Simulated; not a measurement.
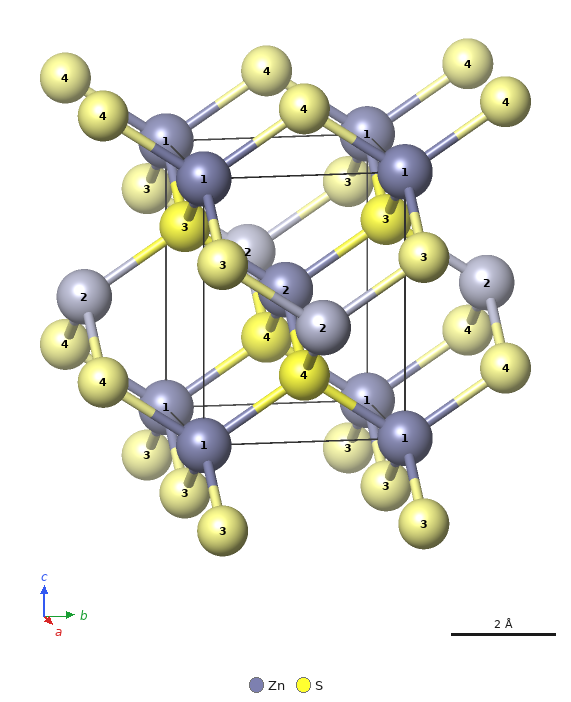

*The structure as given in the input (ball-and-stick view of the cell of the calculation, seen slightly off an axis; neighbours outside the cell are drawn fainter; atoms are numbered from 1 in the order of the input).*

Near neighbours in the crystal (not all of them lie inside the picture): Zn has 4 S at 2.38 Å; S has 4 Zn at 2.38 Å.

## Run report: ZnS, single-point calculation

The run: single-point calculation of ZnS (I-4m2, 4 atoms in the cell). Method and program: DFT, PBE, plane waves, PAW, no spin polarisation.

The structure derives from a Materials Project entry. Figures and captions count atoms from 1; the log counts them from 0 in places.

## Input
```yaml
crystal:
  lattice:
    - [2.8027890027, 2.8027890027, 0.0]
    - [-2.8027890027, 2.8027890027, 0.0]
    - [0.0, 0.0, 5.2524884604]
  atoms:
    - { symbol: Zn, position: [0.0, 0.0, 0.0] }
    - { symbol: Zn, position: [0.5, 0.5, 0.5] }
    - { symbol: S, position: [0.5, 0.0, 0.75] }
    - { symbol: S, position: [0.0, 0.5, 0.25] }
basis:
  ecutwfc: 420
kpoints:
  mp_grid: { grid: [6, 6, 5] }
hamiltonian:
  xc: pbe
scf:
  occupations: { method: gaussian, width: 0.02 }
output:
  forces: true
  eigenvalues: true
  stress: true
```

Run on 1 thread of Arm Neoverse V1, 24 GiB of memory available, shared host.

Launched with:
```bash
dft run input.yaml --threads 1 --pin off --max-ram 2560MiB --backend cpu --events-out ev --progress --plain --runs-dir out
```

## The program's output
```
Engine: dft, aarch64-unknown-linux-gnu
Pseudopotentials: kind: paw
Pseudopotential: Zn, paw, valence charge 12, recommended cutoff 420 eV (normal), Zn.paw
Pseudopotential: S, paw, valence charge 6, recommended cutoff 420 eV (normal), S.paw
Functional definition: PBE
  parameter kappa = 0.804
  parameter beta = 0.06672455060314922
  exchange = pbe_x(kappa = kappa, mu = beta*pi^2/3)
  correlation = pbe_c(beta = beta)
Crystal: 4 atoms, lattice volume = 82.523 Å³
Basis set: ecut = 420 eV, 1609 PW (Γ), exchange–correlation on 54×54×72 points (8 copies of the dense FFT grid, shifted against one another)
Bands: 22, of which v1, the nominal top of the filled ones, is band 18 counted from 1 (17 counted from 0)
Symmetry: 16 space group operations
Space group: I-4m2 (ITA 119), of the structure as read, at distance tolerance 4.4e-5 Å
k-points: 30 of 180 (time reversal used)
Non-local potential: Zn, projectors of the file, l = 0: 2, l = 1: 2, l = 2: 3, l = 3: 1
Non-local potential: S, projectors of the file, l = 0: 2, l = 1: 2, l = 2: 2
PAW form: soft (Blöchl's): semilocal exchange-correlation on the pseudo side does not see the compensation charge
PAW one-centre angular grid: Zn, 590 points (default); XC on 64 Gauss nodes
PAW one-centre angular grid: S, 110 points (default); XC on 64 Gauss nodes
Initial density: superposition of atomic densities (neutral atoms: chi_scale 0, normalization atom), corrected by the library's trained network
Initial wavefunctions: pseudopotential atomic-orbital guess
Functional: x = pbe(κ = 0.804, μ = 0.2195149727645171), c = pbe(β = 0.06672455060314922)
SCF iter   1: F=—  HF=-8445.429522 eV  |F-HF|=—  |Δ(HF+E_count)|=         —  Δρ=5.98e-4  dr2=4.23e-4  ethr=1.77e-3  ⟨swp⟩=6.1  Hψ=3150  notcnv=0
preconditioner: auto → Resta (q_TF=auto, 2.376 Å⁻¹)  ε∞=6.5  [insulator: Δε(μ)=1.768 eV  Ē_g=10.412 eV  σ=0.020 eV  W_gap=1.00  n_scr=18 (ndim 8)  ℏωp=24.5 eV  f_vac=0.036  D(μ)=0.00/eV (n_scr^D=0)  ε∞_Penn≈6.5]
SCF iter   2: F=—  HF=-8445.430137 eV  |F-HF|=—  |Δ(HF+E_count)|=   6.15e-4  Δρ=4.65e-4  dr2=1.73e-4  ethr=1.18e-6  ⟨swp⟩=3.1  Hψ=1716  notcnv=0
SCF iter   3: F=—  HF=-8445.430204 eV  |F-HF|=—  |Δ(HF+E_count)|=   6.65e-5  Δρ=3.00e-4  dr2=3.87e-5  ethr=4.79e-7  ⟨swp⟩=2.0  Hψ=1187  notcnv=0
SCF iter   4: F=—  HF=-8445.430267 eV  |F-HF|=—  |Δ(HF+E_count)|=   6.38e-5  Δρ=8.36e-5  dr2=4.97e-6  ethr=1.07e-7  ⟨swp⟩=2.0  Hψ=1140  notcnv=0
SCF iter   5: F=—  HF=-8445.430268 eV  |F-HF|=—  |Δ(HF+E_count)|=   2.33e-7  Δρ=3.32e-5  dr2=1.04e-6  ethr=1.38e-8  ⟨swp⟩=2.0  Hψ=861  notcnv=0
SCF iter   6: F=—  HF=-8445.430269 eV  |F-HF|=—  |Δ(HF+E_count)|=   1.69e-6  Δρ=1.14e-5  dr2=1.08e-7  ethr=2.89e-9  ⟨swp⟩=2.0  Hψ=1200  notcnv=0
SCF iter   7: F=-8445.430270 eV  HF=-8445.430270 eV  |F-HF|=1.08e-9  |Δ(HF+E_count)|=   1.64e-7  Δρ=3.36e-6  dr2=7.31e-9  ethr=2.78e-10  ⟨swp⟩=5.0  Hψ=2891  notcnv=0
SCF 1 converged in 7 iterations: F = -8445.430270 eV  dr2 = 7.31e-9
  greatest PAW one-centre occupation: 0.984 electrons in one spin orbital (limit 2), on the Zn atom at site 1 (counted from 0), in its partial waves of l = 2
SCF converged after 7 iterations
Free energy (F): -8445.430270 eV
Harris-Foulkes:  -8445.430270 eV  (|F-HF|=1.08e-9)
Internal energy: -8445.430270 eV  (E = F + TS)
E sigma→0 (E₀):  -8445.430270 eV
Fermi energy:    6.231006 eV
--- Per-component energies (eV) ---
  E_band       = -4.965379
  E_kinetic    = 474.372276
  E_local      = -4137.532677  (includes V_loc(G=0)·N_el)
  E_nonlocal   = 1286.281094
  E_hartree    = 1727.958415
  E_xc         = -467.505519
  E_vxc        = -277.369605  (∫ρ·V_xc dr)
  E_paw        = -4858.111032  (= ΣΔE_a)
  E_vpaw       = -806.632442  (= ΣTr[D̂ρ^β])
  E_aug_tail   = -0.000743  (compensation charges beyond the density's cutoff)
  E_ewald      = -2470.892085
  E_smearing   = -0.000000  (= −TS)
  E_closure    = -0.000000  (closes the sum)
  Σ components = -8445.430270   (vs F -8445.430270, Δ=0.00e0)
--- Forces (eV/Å), atoms counted from 1 ---
  atom   1  Zn    -0.00000000     0.00000000     0.00000000
  atom   2  Zn    -0.00000000     0.00000000     0.00000000
  atom   3  S      0.00000000     0.00000000     0.00000000
  atom   4  S      0.00000000     0.00000000     0.00000000
  max |Σ_I F_I| component: 8.33e-17 eV/Å
--- Stress (GPa, compression-positive) ---
       -2.402263      -0.000000      -0.000000
       -0.000000      -2.402263       0.000000
        0.000000      -0.000000      -0.001359
  P = ⅓ Tr σ = -1.6020 GPa (-16.020 kbar)
--- Band table (eV; the first three rows and the last of 30) ---
  k-point 0: bands = ["-7.6132", "-6.4151", "-0.9583", "-0.9583", "-0.9383", "-0.9251", "-0.6519", "-0.6519", "-0.5125", "-0.4992", "-0.4300", "-0.2434", "1.0927", "2.9520", "2.9520", "5.1489", "5.1489", "5.3433", "7.1187", "8.5409", "8.8739", "11.6419"]
  k-point 1: bands = ["-7.5129", "-6.5460", "-0.9448", "-0.9370", "-0.9368", "-0.9368", "-0.6916", "-0.6916", "-0.5073", "-0.5046", "-0.4379", "-0.3804", "1.5014", "3.1322", "3.1322", "4.5483", "4.8853", "4.8853", "8.0193", "8.6950", "9.1428", "11.0856"]
  k-point 2: bands = ["-7.2379", "-6.8701", "-0.9607", "-0.9586", "-0.8745", "-0.8745", "-0.7823", "-0.7823", "-0.5222", "-0.5045", "-0.4840", "-0.4585", "2.3614", "3.4021", "3.6189", "3.6189", "4.2750", "4.2750", "9.1844", "9.2262", "9.6307", "10.1018"]
  k-point 29: bands = ["-6.5021", "-6.5021", "-0.8469", "-0.8469", "-0.6631", "-0.6631", "-0.5763", "-0.5763", "-0.4948", "-0.4948", "-0.1834", "-0.1834", "0.7402", "0.7402", "2.7038", "2.7038", "2.7807", "2.7807", "10.8023", "10.8023", "11.0327", "11.0327"]
```

## Key numbers

```tsv
quantity	value
outcome	converged
space group (tolerance 0.01 Å)	I-4m2 (119)
electrons treated	36
free energy	−8445.4303 eV
Fermi energy	6.231 eV
gap on the k-point mesh	1.78 eV
pressure	−1.60 GPa
largest force (length of the vector)	under 0.001 eV/Å
wall time	5.5 s
peak memory	0.3 GiB
```

## Notes

Settings chosen away from the usual ones: kpoints.mp_grid.grid set to [6, 6, 5] (from [8, 8, 6]). These settings are looser than, or depart from, a standard set-up, so the numbers are not reference values for this system.
